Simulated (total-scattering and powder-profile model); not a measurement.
# Reading crystallite size from peak widths: NaCrO₂

NaCrO₂ in the trigonal space group R3̄m, a = 2.991 Å and c = 15.762 Å (computed by DFT). The lines were simulated for X-rays of 0.4592 Å with everything equal but the crystallites: large ones, ones of 8 nm and 5 nm, and ones with a microstrain of 0.2 %. The left panel shows the shape that the simulation gives one line, without its neighbours; the right one shows the widths of all lines.

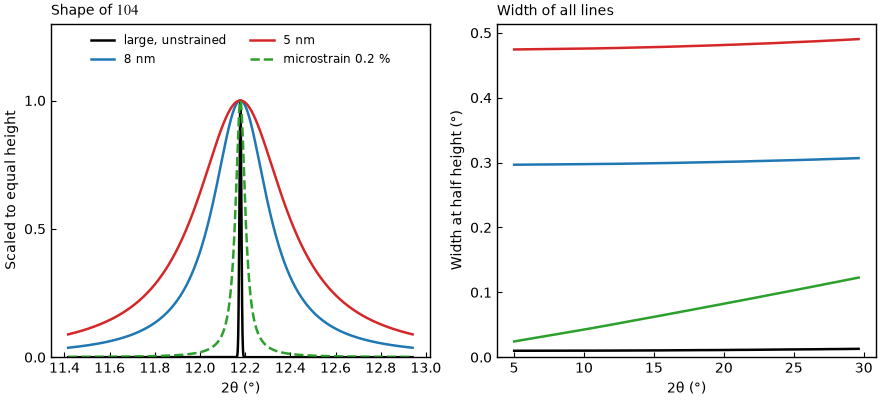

(104) at 12.2° is 0.010° wide for large, unstrained crystallites, which is the instrument's share, and 0.477° for crystallites of 5 nm. Scherrer's formula D = 0.9λ/(β cos θ), with the difference of 0.466° as β, gives 5.1 nm, close to the 5 nm put in. Microstrain, a spread of the lattice constants, broadens lines by 4ε tan θ and so acts most at high angles (0.024° to 0.123° wide over this range at 0.2 %), while the size broadens them by 1/cos θ, nearly evenly at low angles. That difference tells the two apart.
